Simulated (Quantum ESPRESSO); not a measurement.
**Fe3PO7 (Grattarolaite): parallel and opposed starts**

A self-consistent run ends on one state, which hangs on the start. Several orders of Fe3PO7 (Grattarolaite) are started in Quantum ESPRESSO and their energies compared.

Method: LDA with U = 4.5 eV on Fe d (ortho-atomic projectors); plane waves with GBRV 1.5 LDA potentials, no spin-orbit coupling, in Quantum ESPRESSO 7.5.

Experimental background.

“Partial Antiferromagnetic Helical Order in Fe3PO4O3” (2019, arxiv:1910.08818) quotes from earlier work for Fe3PO4O3, rhombohedral, non-centrosymmetric (earlier work): moment (ordered moment per Fe3+) 4.3 μB [literature value derived from Mössbauer spectra, not from magnetic diffraction …].

### Step 1. Starting point

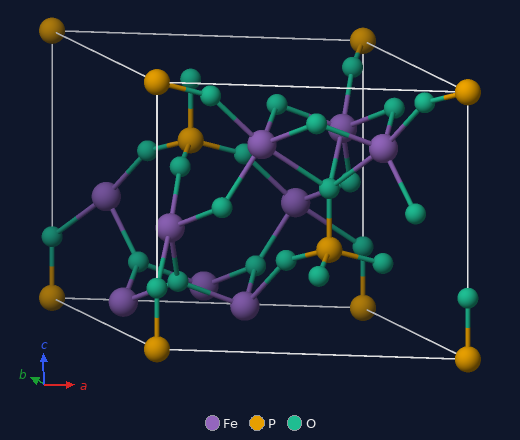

Start, viewed slightly off an axis; iron purple, phosphorus orange, oxygen teal. This picture shows the conventional cell, with its axes. Bonds to atoms that aren't drawn are left out. Some periodic images of atoms are drawn too.

The cell comes from the Crystallography Open Database.

### Step 2. Run 1 (ferro +++)

The signs are those of the starting moments on the seeded atoms, the atoms that are given a moment.

pw.in reads:

```
&CONTROL
  calculation = 'scf'
  prefix = 'pwscf'
  outdir = './tmp'
  pseudo_dir = './pseudo'
  disk_io = 'nowf'
/
&SYSTEM
  ibrav = 0
  celldm(1) = 8
  nat = 11
  ntyp = 3
  ecutwfc = 40
  ecutrho = 280
  nbnd = 68
  occupations = 'smearing'
  smearing = 'fd'
  degauss = 0.00367493
  nspin = 2
  starting_magnetization(1) = 0.25
  starting_magnetization(2) = 0
  starting_magnetization(3) = 0
/
&ELECTRONS
  conv_thr = 2.2d-08
  electron_maxstep = 150
  mixing_beta = 0.3
/
ATOMIC_SPECIES
Fe     55.8450 fe_lda_v1.5.uspp.F.UPF
P      30.9738 p_lda_v1.5.uspp.F.UPF
O      15.9990 o_lda_v1.2.uspp.F.UPF
CELL_PARAMETERS alat
   0.9455717096096    0.5459260810892    0.5403829330623
  -0.9455717096096    0.5459260810892    0.5403829330623
   0.0000000000000   -1.0918521621548    0.5403829330623
ATOMIC_POSITIONS crystal
Fe      0.5395000000    0.1485000000    0.5395000000
Fe      0.5395000000    0.5395000000    0.1485000000
Fe      0.1485000000    0.5395000000    0.5395000000
P       0.0000000000    0.0000000000    0.0000000000
O       0.2289000000    0.2289000000    0.2289000000
O       0.3895000000    0.7668000000    0.3895000000
O       0.3895000000    0.3895000000    0.7668000000
O       0.7668000000    0.3895000000    0.3895000000
O       0.8330000000    0.1440000000    0.8330000000
O       0.8330000000    0.8330000000    0.1440000000
O       0.1440000000    0.8330000000    0.8330000000
K_POINTS automatic
4 4 4 0 0 0
HUBBARD {ortho-atomic}
U Fe-3d 4.5000
```

Started as:

```
$ OMP_NUM_THREADS=1 mpirun -n 4 pw.x -nk 4 -in pw.in > pw.out
```

The log of the run:

```text
Program PWSCF v.7.5 starts

     Message from routine setup:
     using ibrav=0 with symmetry is DISCOURAGED, use correct ibrav instead

     K-points division:     npool     =       4
     Subspace diagonalization in iterative solution of the eigenvalue problem:

     G-vector sticks info
     --------------------
     sticks:   dense  smooth     PW     G-vecs:    dense   smooth      PW
     Sum        2057    1183    361                67667    29297    5067

     Using Slab Decomposition

     bravais-lattice index     =            0
     lattice parameter (alat)  =       8.0000  a.u.
     unit-cell volume          =     856.9414 (a.u.)^3
     number of atoms/cell      =           11
     number of atomic types    =            3
     number of electrons       =        95.00
     number of Kohn-Sham states=           68
     kinetic-energy cutoff     =      40.0000  Ry
     charge density cutoff     =     280.0000  Ry
     scf convergence threshold =      2.2E-08
     mixing beta               =       0.3000
     number of iterations used =            8  plain     mixing
     Exchange-correlation= SLA  PZ   NOGX NOGC
                           (   1   1   0   0   0   0   0)
     Hubbard projectors: ortho-atomic
     Hubbard parameters of DFT+U (Dudarev formulation) in eV:
     U(Fe-3d) =  4.5000

     Internal variables: lda_plus_u =T, lda_plus_u_kind = 0

     Internal variables: orbital_resolved =F, hub_pot_fix =F, apply_U = F

     celldm(1)=   8.000000  celldm(2)=   0.000000  celldm(3)=   0.000000
     celldm(4)=   0.000000  celldm(5)=   0.000000  celldm(6)=   0.000000

     crystal axes: (cart. coord. in units of alat)
               a(1) = (   0.945572   0.545926   0.540383 )
               a(2) = (  -0.945572   0.545926   0.540383 )
               a(3) = (   0.000000  -1.091852   0.540383 )

     reciprocal axes: (cart. coord. in units 2 pi/alat)
               b(1) = (  0.528781  0.305292  0.616847 )
               b(2) = ( -0.528781  0.305292  0.616847 )
               b(3) = ( -0.000000 -0.610583  0.616847 )

     PseudoPot. # 1 for Fe read from file:
     fe_lda_v1.5.uspp.F.UPF
     Pseudo is Ultrasoft + core correction, Zval = 16.0
     Generated by new atomic code, or converted to UPF format
     Using radial grid of  861 points,  6 beta functions with:
                l(1) =   0
                l(2) =   0
                l(3) =   1
                l(4) =   1
                l(5) =   2
                l(6) =   2
     Q(r) pseudized with  8 coefficients,  rinner =    1.000   1.000   1.000
                                                       1.000   1.000

     PseudoPot. # 2 for P  read from file:
     p_lda_v1.5.uspp.F.UPF
     Pseudo is Ultrasoft + core correction, Zval =  5.0
     Generated by new atomic code, or converted to UPF format
     Using radial grid of  903 points,  6 beta functions with:
                l(1) =   0
                l(2) =   0
                l(3) =   1
                l(4) =   1
                l(5) =   2
                l(6) =   2
     Q(r) pseudized with  8 coefficients,  rinner =    1.300   1.300   1.300
                                                       1.300   1.300

     PseudoPot. # 3 for O  read from file:
     o_lda_v1.2.uspp.F.UPF
     Pseudo is Ultrasoft + core correction, Zval =  6.0
     Generated by new atomic code, or converted to UPF format
     Using radial grid of  737 points,  5 beta functions with:
                l(1) =   0
                l(2) =   0
                l(3) =   1
                l(4) =   1
                l(5) =   2
     Q(r) pseudized with  8 coefficients,  rinner =    0.900   0.900   0.900
                                                       0.900   0.900

     atomic species   valence    mass     pseudopotential
     Fe               16.00    55.84500     Fe( 1.00)
     P                 5.00    30.97380     P ( 1.00)
     O                 6.00    15.99900     O ( 1.00)

     Starting magnetic structure
     atomic species   magnetization
     Fe              0.250
     P               0.000
     O               0.000

      6 Sym. Ops. (no inversion) found

   Cartesian axes

     site n.     atom                  positions (alat units)
         1        Fe     tau(   1) = (   0.3697185  -0.2134571   0.6633201  )
         2        Fe     tau(   2) = (   0.0000000   0.4269142   0.6633201  )
         3        Fe     tau(   3) = (  -0.3697185  -0.2134571   0.6633201  )
         4        P      tau(   4) = (   0.0000000   0.0000000   0.0000000  )
         5        O      tau(   5) = (  -0.0000000   0.0000000   0.3710810  )
         6        O      tau(   6) = (  -0.3567642   0.2059779   0.8353239  )
         7        O      tau(   7) = (  -0.0000000  -0.4119558   0.8353239  )
         8        O      tau(   8) = (   0.3567642   0.2059779   0.8353239  )
         9        O      tau(   9) = (   0.6514989  -0.3761431   0.9780931  )
        10        O      tau(  10) = (   0.0000000   0.7522861   0.9780931  )
        11        O      tau(  11) = (  -0.6514989  -0.3761431   0.9780931  )

     number of k points=    13  Fermi-Dirac smearing, width (Ry)=  0.0037
                       cart. coord. in units 2pi/alat
        k(    1) = (   0.0000000   0.0000000   0.0000000), wk =   0.0156250
        k(    2) = (  -0.0000000  -0.1526458   0.1542116), wk =   0.0937500
        k(    3) = (   0.0000000   0.3052916  -0.3084233), wk =   0.0468750
        k(    4) = (  -0.1321952  -0.0763229   0.3084233), wk =   0.0937500
        k(    5) = (  -0.1321952   0.3816145  -0.1542116), wk =   0.1875000
        [... 8 further k-points ...]

     Dense  grid:    67667 G-vectors     FFT dimensions: (  54,  54,  54)

     Smooth grid:    29297 G-vectors     FFT dimensions: (  40,  40,  40)

     Check: negative core charge=   -0.000028
     Generating pointlists ...
     new r_m :   0.1843 (alat units)  1.4747 (a.u.) for type    1
     new r_m :   0.1463 (alat units)  1.1707 (a.u.) for type    2
     new r_m :   0.1463 (alat units)  1.1707 (a.u.) for type    3

     Initial potential from superposition of free atoms

     starting charge      91.9998, renormalised to      95.0000

     STARTING HUBBARD OCCUPATIONS:

     =================== HUBBARD OCCUPATIONS ===================
     ------------------------ ATOM    1 ------------------------
     Tr[ns(  1)] (up, down, total) =   5.00000  0.00000  5.00000
     Atomic magnetic moment for atom   1 =   5.00000
     [... lines left out ...]
     ------------------------ ATOM    2 ------------------------
     Tr[ns(  2)] (up, down, total) =   5.00000  0.00000  5.00000
     Atomic magnetic moment for atom   2 =   5.00000
     [... lines left out ...]
     ------------------------ ATOM    3 ------------------------
     Tr[ns(  3)] (up, down, total) =   5.00000  0.00000  5.00000
     Atomic magnetic moment for atom   3 =   5.00000
     [... lines left out ...]
     Number of occupied Hubbard levels =   15.0000

     Atomic wfc used for Hubbard projectors are orthogonalized

     Starting wfcs are   71 randomized atomic wfcs

     Self-consistent Calculation

     iteration #  1     ecut=    40.00 Ry     beta= 0.30
     Davidson diagonalization with overlap
     ethr =  1.00E-02,  avg # of iterations =  4.7

     =================== HUBBARD OCCUPATIONS ===================
     ------------------------ ATOM    1 ------------------------
     Tr[ns(  1)] (up, down, total) =   4.93891  0.29692  5.23583
     Atomic magnetic moment for atom   1 =   4.64199
     [... lines left out ...]
     ------------------------ ATOM    2 ------------------------
     Tr[ns(  2)] (up, down, total) =   4.93891  0.29692  5.23583
     Atomic magnetic moment for atom   2 =   4.64199
     [... lines left out ...]
     ------------------------ ATOM    3 ------------------------
     Tr[ns(  3)] (up, down, total) =   4.93891  0.29692  5.23583
     Atomic magnetic moment for atom   3 =   4.64199
     [... lines left out ...]
     Number of occupied Hubbard levels =   15.7075

     total energy              =    -991.73175204 Ry
     estimated scf accuracy    <       2.66926652 Ry

     total magnetization       =    15.00 Bohr mag/cell
     absolute magnetization    =    15.00 Bohr mag/cell

     iteration #  2     ecut=    40.00 Ry     beta= 0.30
     Davidson diagonalization with overlap
     ethr =  2.81E-03,  avg # of iterations =  1.9

     total energy              =    -992.22169151 Ry
     estimated scf accuracy    <       0.24684347 Ry

     total magnetization       =    15.00 Bohr mag/cell
     absolute magnetization    =    15.00 Bohr mag/cell

     iteration #  3     ecut=    40.00 Ry     beta= 0.30
     Davidson diagonalization with overlap
     ethr =  2.60E-04,  avg # of iterations =  2.6

     total energy              =    -992.25423898 Ry
     estimated scf accuracy    <       0.07683929 Ry

     total magnetization       =    15.00 Bohr mag/cell
     absolute magnetization    =    15.00 Bohr mag/cell

     [... further iterations left out ...]

     iteration #  9     ecut=    40.00 Ry     beta= 0.30
     Davidson diagonalization with overlap
     ethr =  7.05E-09,  avg # of iterations =  2.0

     total energy              =    -992.26514349 Ry
     estimated scf accuracy    <       0.00000274 Ry

     total magnetization       =    15.00 Bohr mag/cell
     absolute magnetization    =    15.01 Bohr mag/cell

     iteration # 10     ecut=    40.00 Ry     beta= 0.30
     Davidson diagonalization with overlap
     ethr =  2.89E-09,  avg # of iterations =  2.0

     total energy              =    -992.26514417 Ry
     estimated scf accuracy    <       0.00000363 Ry

     total magnetization       =    15.00 Bohr mag/cell
     absolute magnetization    =    15.01 Bohr mag/cell

     iteration # 11     ecut=    40.00 Ry     beta= 0.30
     Davidson diagonalization with overlap
     ethr =  2.89E-09,  avg # of iterations =  1.5

     total energy              =    -992.26514470 Ry
     estimated scf accuracy    <       0.00000003 Ry

     total magnetization       =    15.00 Bohr mag/cell
     absolute magnetization    =    15.01 Bohr mag/cell

     iteration # 12     ecut=    40.00 Ry     beta= 0.30
     Davidson diagonalization with overlap
     ethr =  3.04E-11,  avg # of iterations =  2.0

     Magnetic moment per site  (integrated on atomic sphere of radius R)
     atom   1 (R=0.184)  charge= 12.7164  magn=  3.8706
     atom   2 (R=0.184)  charge= 12.7164  magn=  3.8706
     atom   3 (R=0.184)  charge= 12.7164  magn=  3.8706
     atom   4 (R=0.146)  charge=  0.8217  magn=  0.0139
     atom   5 (R=0.146)  charge=  4.1280  magn=  0.1497
     atom   6 (R=0.146)  charge=  4.0600  magn=  0.3148
     atom   7 (R=0.146)  charge=  4.0600  magn=  0.3148
     atom   8 (R=0.146)  charge=  4.0600  magn=  0.3148
     atom   9 (R=0.146)  charge=  4.1516  magn=  0.1083
     atom  10 (R=0.146)  charge=  4.1516  magn=  0.1083
     atom  11 (R=0.146)  charge=  4.1516  magn=  0.1083

     End of self-consistent calculation

     =================== HUBBARD OCCUPATIONS ===================
     ------------------------ ATOM    1 ------------------------
     Tr[ns(  1)] (up, down, total) =   4.97413  0.71706  5.69119
     Atomic magnetic moment for atom   1 =   4.25707
     [... lines left out ...]
     ------------------------ ATOM    2 ------------------------
     Tr[ns(  2)] (up, down, total) =   4.97413  0.71706  5.69119
     Atomic magnetic moment for atom   2 =   4.25707
     [... lines left out ...]
     ------------------------ ATOM    3 ------------------------
     Tr[ns(  3)] (up, down, total) =   4.97413  0.71706  5.69119
     Atomic magnetic moment for atom   3 =   4.25707
     [... lines left out ...]
     Number of occupied Hubbard levels =   17.0736

     [... lines left out ...]
     the Fermi energy is     7.5540 ev

!    total energy              =    -992.26514472 Ry
     estimated scf accuracy    <          5.8E-09 Ry
     smearing contrib. (-TS)   =      -0.00000000 Ry
     internal energy E=F+TS    =    -992.26514472 Ry

     The total energy is F=E-TS. E is the sum of the following terms:
     one-electron contribution =    -651.79006702 Ry
     hartree contribution      =     364.30434939 Ry
     xc contribution           =    -143.17074297 Ry
     ewald contribution        =    -561.91891455 Ry
     Hubbard energy            =       0.31023044 Ry

     total magnetization       =    15.00 Bohr mag/cell
     absolute magnetization    =    15.01 Bohr mag/cell

     convergence has been achieved in  12 iterations

=------------------------------------------------------------------------------=
   JOB DONE.
=------------------------------------------------------------------------------=
```

Elapsed: 35 s, on 4 MPI ranks of Intel Xeon Platinum 8375C at 2.90GHz (Ice Lake), shared host; peak memory 0.84 GiB.

Spin moment in the atom's sphere by atom:

| atom | spin moment in the atom's sphere (μB) |
| --- | --- |
| Fe1 | 3.87 |
| Fe2 | 3.87 |
| Fe3 | 3.87 |
| P4 | 0.01 |
| O5 | 0.15 |
| O6 | 0.31 |
| O7 | 0.31 |
| O8 | 0.31 |
| O9 | 0.11 |
| O10 | 0.11 |
| O11 | 0.11 |

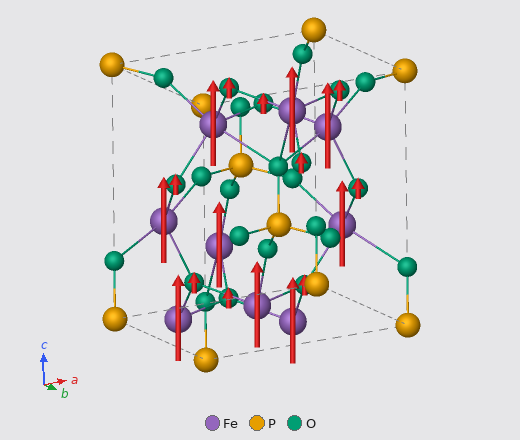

Spin moment in the atom's sphere as arrows, the longest 3.87 μB. Up and down stand for the sign. Arrows give size and sign along the axis of quantisation, drawn up and down the page. Each arrow also spans its atom, so small moments look longer than they are. Bonds to atoms that aren't drawn are left out. Some periodic images of atoms are drawn too.

Numbers from this step:

```yaml
smearing_term_ts: 6.88e-9 eV
magnetization: 15 μB
absolute_magnetization: 15.01 μB
final_state: ferromagnetic
```

(Continued in part 2 of 3.)

[Logs and program files are shortened in this print: banners, set-up blocks, solver, clock and traceback lines can be left out without a mark of their own.]

[Logs are printed without paths, hosts, clocks, repeated set-up lines and the standing remarks that a program may print on its own settings, such as how far it seeks lower states.]

[Hosts, paths, dates, database ids (printed as entryN), source tags and the programs' standing remarks are cut or masked in the printed files.]

[Where a cell is said to come from a database of computed structures, the database is the Materials Project.]
